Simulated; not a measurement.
# Hg: single points about a listed cell, part 2 of 2

A set of self-consistent runs on Hg under moves of single atoms, random distortions, further strains and shifts, distortions that keep the symmetry, to map its energy surface near the listed cell.

DFT PBEsol, scalar-relativistic, plane waves, PAW. Earlier steps stand in the parts before.

## (6) A change within the space group

The change: strain xx, yy, zz, yz, xz, xy = +1.1, +1.1, -0.4, +0.0, +0.0, +0.0 %.

input.yaml reads:

```yaml
crystal:
  lattice:
    - [3.5005126702, 0.0, 0.0]
    - [-1.7502563351, 3.0315328986, 0.0]
    - [0.0, 0.0, 5.4665858456]
  atoms:
    - { symbol: Hg, position: [0.66666667, 0.33333333, 0.75] }
    - { symbol: Hg, position: [0.33333333, 0.66666667, 0.25] }
basis:
  ecutwfc: 420
kpoints:
  mp_grid: { grid: [12, 12, 8] }
hamiltonian:
  xc: pbesol
scf:
  occupations: { method: gaussian, width: 0.05 }
output:
  forces: true
  stress: true
  eigenvalues: true
```

What it wrote, cut to the lines that bear on the results:

```text
Warning: RAYON_NUM_THREADS=1 ignored (pool sized by the plan → 1); use --threads N
[...]
Pseudopotentials: kind: paw
Pseudopotential: Hg, paw, valence charge 20, recommended cutoff 420 eV (normal), Hg.paw
Functional definition: PBEsol
[...]
Crystal: 2 atoms, lattice volume = 58.011 Å³
Basis set: ecut = 420 eV, 1105 PW (Γ), exchange–correlation on 48×48×80 points (8 copies of the dense FFT grid, shifted against one another)
Bands: 24, of which v1, the nominal top of the filled ones, is band 20 counted from 1 (19 counted from 0)
Symmetry: 24 space group operations
Space group: P63/mmc (ITA 194), of the structure as read, at distance tolerance 3.9e-5 Å
k-points: 95 of 1152
[...]
SCF iter   1: F=—  HF=-27335.866910 eV  |F-HF|=—  |Δ(HF+E_count)|=         —  Δρ=2.70e-3  dr2=2.38e-3  ethr=1.77e-3  ⟨swp⟩=5.9  Hψ=8714  notcnv=0
[...]
SCF iter   6: F=-27335.867289 eV  HF=-27335.867289 eV  |F-HF|=1.80e-9  |Δ(HF+E_count)|=   6.18e-8  Δρ=4.06e-6  dr2=9.82e-9  ethr=2.50e-10  ⟨swp⟩=4.3  Hψ=7922  notcnv=0
[...]
SCF converged after 6 iterations
Free energy (F): -27335.867289 eV
[...]
E sigma→0 (E₀):  -27335.867082 eV
Entropy (-TS):   -0.000413 eV (-0.206 meV/atom)
Fermi energy:    10.490730 eV
[...]
--- Forces (eV/Å), atoms counted from 1 ---
  atom   1  Hg     0.00000000     0.00000000     0.00000000
  atom   2  Hg     0.00000000    -0.00000000     0.00000000
[...]
--- Stress (GPa, compression-positive) ---
       -2.500637      -0.000000       0.000000
        0.000000      -2.500637       0.000000
        0.000000       0.000000      -2.656181
  P = ⅓ Tr σ = -2.5525 GPa (-25.525 kbar)
--- Band table (eV; the first three rows and the last of 95) ---
  k-point 0: bands = ["-103.3749", "-103.3745", "-51.7742", "-51.7603", "-51.7603", "-51.7583", "-51.7572", "-51.7572", "3.3936", "3.9948", "4.6195", "4.6195", "4.6434", "4.7186", "4.7186", "4.7676", "4.7676", "5.2948", "5.2948", "9.4035", "10.2906", "21.2070", "21.2070", "22.7518"]
[...]
```

Wall time 8.5 s (1 thread of an Arm CPU, shared host); peak memory 0.37 GiB.

## (7) A change within a subgroup

Against the listed cell: strain xx, yy, zz, yz, xz, xy = +4.5, +4.5, -1.5, +0.0, +0.0, +0.0 %; atoms moved by 0.15 Å root mean square, at most 0.15 Å.

input.yaml reads:

```yaml
crystal:
  lattice:
    - [3.6189411779, 0.0, 0.0]
    - [-1.8094705889, 3.1340949948, 0.0]
    - [0.0, 0.0, 5.4073751996]
  atoms:
    - { symbol: Hg, position: [0.66666667, 0.33333333, 0.7226653886] }
    - { symbol: Hg, position: [0.33333333, 0.66666667, 0.2773346114] }
basis:
  ecutwfc: 420
kpoints:
  mp_grid: { grid: [12, 12, 8] }
hamiltonian:
  xc: pbesol
scf:
  occupations: { method: gaussian, width: 0.05 }
output:
  forces: true
  stress: true
  eigenvalues: true
```

What it wrote, cut to the lines that bear on the results:

```text
Warning: RAYON_NUM_THREADS=1 ignored (pool sized by the plan → 1); use --threads N
[...]
[... 3 set-up lines as earlier in the session ...]
[...]
Crystal: 2 atoms, lattice volume = 61.331 Å³
Basis set: ecut = 420 eV, 1183 PW (Γ), exchange–correlation on 50×50×80 points (8 copies of the dense FFT grid, shifted against one another)
Bands: 24, of which v1, the nominal top of the filled ones, is band 20 counted from 1 (19 counted from 0)
[... 2 set-up lines as earlier in the session ...]
k-points: 131 of 1152
[...]
SCF iter   1: F=—  HF=-27335.780917 eV  |F-HF|=—  |Δ(HF+E_count)|=         —  Δρ=2.41e-3  dr2=1.82e-3  ethr=1.77e-3  ⟨swp⟩=5.9  Hψ=12159  notcnv=0
[...]
SCF iter   6: F=-27335.781813 eV  HF=-27335.781813 eV  |F-HF|=2.05e-9  |Δ(HF+E_count)|=   3.24e-8  Δρ=2.72e-6  dr2=6.63e-9  ethr=2.50e-10  ⟨swp⟩=4.3  Hψ=10716  notcnv=0
[...]
SCF converged after 6 iterations
Free energy (F): -27335.781813 eV
[...]
E sigma→0 (E₀):  -27335.781812 eV
Entropy (-TS):   -0.000003 eV (-0.002 meV/atom)
Fermi energy:    9.751794 eV
[...]
--- Forces (eV/Å), atoms counted from 1 ---
  atom   1  Hg    -0.00000000    -0.00000000     0.22853406
  atom   2  Hg     0.00000000     0.00000000    -0.22853406
[...]
--- Stress (GPa, compression-positive) ---
       -2.213299       0.000000      -0.000000
        0.000000      -2.213299       0.000000
       -0.000000       0.000000      -1.848604
  P = ⅓ Tr σ = -2.0917 GPa (-20.917 kbar)
--- Band table (eV; the first three rows and the last of 131) ---
  k-point 0: bands = ["-104.1892", "-104.1885", "-52.5916", "-52.5782", "-52.5782", "-52.5727", "-52.5727", "-52.5715", "2.7672", "3.2560", "3.7066", "3.7066", "3.7822", "3.7822", "3.9860", "4.0777", "4.0777", "4.5169", "4.5169", "8.8730", "9.8972", "19.4324", "19.4324", "21.4060"]
[...]
```

Run time: 12 s. Hardware: 1 thread of an Arm CPU, shared host; peak memory 0.4 GiB.

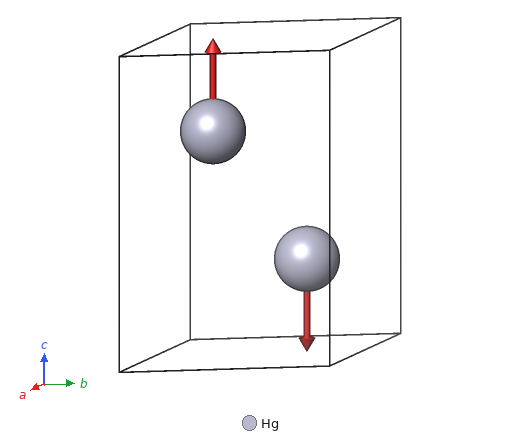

The distorted cell with the forces as red arrows; the longest stands for 0.23 eV/Å.

## (8) A change within a subgroup

The change: strain xx, yy, zz, yz, xz, xy = +0.0, -5.5, +0.9, +0.0, +2.8, +0.0 %; atoms moved by 0.10 Å root mean square, at most 0.10 Å.

input.yaml reads:

```yaml
crystal:
  lattice:
    - [3.460944186, 0.0, 0.0956844184]
    - [-1.730472093, 2.8316852127, -0.0478422092]
    - [0.1516758345, 0.0, 5.5385276035]
  atoms:
    - { symbol: Hg, position: [0.6833443712, 0.3666887325, 0.75] }
    - { symbol: Hg, position: [0.3166556288, 0.6333112675, 0.25] }
basis:
  ecutwfc: 420
kpoints:
  mp_grid: { grid: [12, 12, 8] }
hamiltonian:
  xc: pbesol
scf:
  occupations: { method: gaussian, width: 0.05 }
output:
  forces: true
  stress: true
  eigenvalues: true
```

What it wrote, cut to the lines that bear on the results:

```text
Warning: RAYON_NUM_THREADS=1 ignored (pool sized by the plan → 1); use --threads N
[...]
[... 3 set-up lines as earlier in the session ...]
[...]
Crystal: 2 atoms, lattice volume = 54.238 Å³
Basis set: ecut = 420 eV, 1069 PW (Γ), exchange–correlation on 48×48×80 points (8 copies of the dense FFT grid, shifted against one another)
Bands: 24, of which v1, the nominal top of the filled ones, is band 20 counted from 1 (19 counted from 0)
Symmetry: 4 space group operations
Space group: C2/c (ITA 15), of the structure as read, at distance tolerance 3.8e-5 Å
k-points: 320 of 1152
[...]
SCF iter   1: F=—  HF=-27335.924862 eV  |F-HF|=—  |Δ(HF+E_count)|=         —  Δρ=3.02e-3  dr2=3.95e-3  ethr=1.77e-3  ⟨swp⟩=5.9  Hψ=29441  notcnv=0
[...]
SCF iter   6: F=-27335.924610 eV  HF=-27335.924610 eV  |F-HF|=1.22e-9  |Δ(HF+E_count)|=   5.20e-8  Δρ=3.70e-6  dr2=9.13e-9  ethr=2.50e-10  ⟨swp⟩=4.2  Hψ=26215  notcnv=0
[...]
SCF converged after 6 iterations
Free energy (F): -27335.924610 eV
[...]
E sigma→0 (E₀):  -27335.924465 eV
Entropy (-TS):   -0.000292 eV (-0.146 meV/atom)
Fermi energy:    11.774171 eV
[...]
--- Forces (eV/Å), atoms counted from 1 ---
  atom   1  Hg     0.00000000     0.02126932     0.00000000
  atom   2  Hg    -0.00000000    -0.02126932     0.00000000
[...]
--- Stress (GPa, compression-positive) ---
       -2.225288      -0.000000      -0.145255
       -0.000000      -2.620949       0.000000
       -0.145255       0.000000      -2.713903
  P = ⅓ Tr σ = -2.5200 GPa (-25.200 kbar)
--- Band table (eV; the first three rows and the last of 320) ---
  k-point 0: bands = ["-102.3975", "-102.3970", "-50.7961", "-50.7796", "-50.7773", "-50.7771", "-50.7757", "-50.7756", "4.0460", "4.7806", "5.4114", "5.4151", "5.5556", "5.7049", "5.7237", "5.8121", "5.9575", "6.2609", "6.3918", "10.1411", "10.9491", "22.7536", "23.3404", "25.0089"]
[...]
```

It took 25 s on 1 thread of an Arm CPU, shared host; peak memory 0.53 GiB.

## (9) A single atom displaced

The change: atom 2 (Hg) moved by 0.22 Å.

input.yaml reads:

```yaml
crystal:
  lattice:
    - [3.4618096384, 0.0, 0.0]
    - [-1.7309048192, 2.9980150899, 0.0]
    - [0.0, 0.0, 5.48754828]
  atoms:
    - { symbol: Hg, position: [0.66666667, 0.33333333, 0.75] }
    - { symbol: Hg, position: [0.3245876815, 0.7048052372, 0.2806439217] }
basis:
  ecutwfc: 420
kpoints:
  mp_grid: { grid: [12, 12, 8] }
hamiltonian:
  xc: pbesol
scf:
  occupations: { method: gaussian, width: 0.05 }
output:
  forces: true
  stress: true
  eigenvalues: true
```

What it wrote, cut to the lines that bear on the results:

```text
Warning: RAYON_NUM_THREADS=1 ignored (pool sized by the plan → 1); use --threads N
[...]
[... 3 set-up lines as earlier in the session ...]
[...]
Crystal: 2 atoms, lattice volume = 56.953 Å³
Basis set: ecut = 420 eV, 1093 PW (Γ), exchange–correlation on 48×48×80 points (8 copies of the dense FFT grid, shifted against one another)
Bands: 24, of which v1, the nominal top of the filled ones, is band 20 counted from 1 (19 counted from 0)
[... 1 set-up line as earlier in the session ...]
Space group: P-1 (ITA 2), of the structure as read, at distance tolerance 3.8e-5 Å
k-points: 580 of 1152
[...]
SCF iter   1: F=—  HF=-27335.869307 eV  |F-HF|=—  |Δ(HF+E_count)|=         —  Δρ=2.79e-3  dr2=2.84e-3  ethr=1.77e-3  ⟨swp⟩=5.9  Hψ=53149  notcnv=0
[...]
SCF iter   6: F=-27335.869550 eV  HF=-27335.869550 eV  |F-HF|=6.89e-9  |Δ(HF+E_count)|=   6.49e-8  Δρ=4.61e-6  dr2=1.97e-8  ethr=2.50e-10  ⟨swp⟩=4.5  Hψ=48302  notcnv=0
[...]
SCF converged after 6 iterations
Free energy (F): -27335.869550 eV
[...]
E sigma→0 (E₀):  -27335.869317 eV
Entropy (-TS):   -0.000466 eV (-0.233 meV/atom)
Fermi energy:    10.834909 eV
[...]
--- Forces (eV/Å), atoms counted from 1 ---
  atom   1  Hg    -0.00313317     0.00558719     0.17060632
  atom   2  Hg     0.00313317    -0.00558719    -0.17060632
[...]
--- Stress (GPa, compression-positive) ---
       -2.439577       0.064362      -0.059858
        0.064362      -2.215389       0.119419
       -0.059858       0.119419      -2.322942
  P = ⅓ Tr σ = -2.3260 GPa (-23.260 kbar)
--- Band table (eV; the first three rows and the last of 580) ---
  k-point 0: bands = ["-103.1263", "-103.1257", "-51.5270", "-51.5125", "-51.5094", "-51.5075", "-51.5074", "-51.5069", "3.5262", "4.1769", "4.8108", "4.8323", "4.8590", "4.8707", "4.9468", "5.0516", "5.1565", "5.4995", "5.6539", "9.6005", "10.4930", "21.5642", "22.0519", "23.2286"]
[...]
```

It took 52 s on 1 thread of an Arm CPU, shared host; peak memory 0.74 GiB.

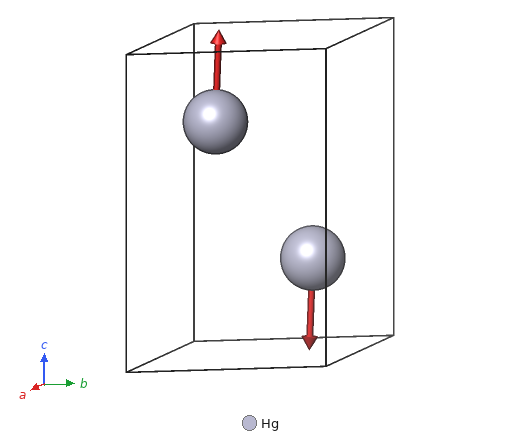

The distorted cell with the forces as red arrows; the longest stands for 0.17 eV/Å.

## (10) Results

What follows sums up all 2 parts.

| step | case | energy (meV/atom) | pressure (GPa) | largest force (eV/Å) | gap on the mesh (eV) |
| --- | --- | --- | --- | --- | --- |
| 2 | a change within a subgroup | +0.0 | -2.0 | 0.24 | 0.16 |
| 3 | a change within the space group | -72.8 | -2.4 | 0.00 | 0.00 |
| 4 | random moves and strain, cell strained | -33.0 | -2.6 | 0.08 | 0.00 |
| 5 | one atom moved | -47.1 | -2.6 | 0.01 | 0.00 |
| 6 | a change within the space group | -39.0 | -2.6 | 0.00 | 0.00 |
| 7 | a change within a subgroup | +3.6 | -2.1 | 0.23 | 0.21 |
| 8 | a change within a subgroup | -67.7 | -2.5 | 0.02 | 0.00 |
| 9 | a single atom displaced | -40.1 | -2.3 | 0.17 | 0.00 |

Energies are counted from step 2, with the smearing taken to zero. A gap of 0.00 means none on the mesh at this level.

What this shows: Among the distorted cells of the listed formula and level the largest force, 0.24 eV/Å, comes in step 2, shared by 2 atoms. Among the distorted cells of the listed formula and level the gap runs from none (metal) to 0.21 eV. Spin-orbit coupling is left out, which matters for the bands of Hg.
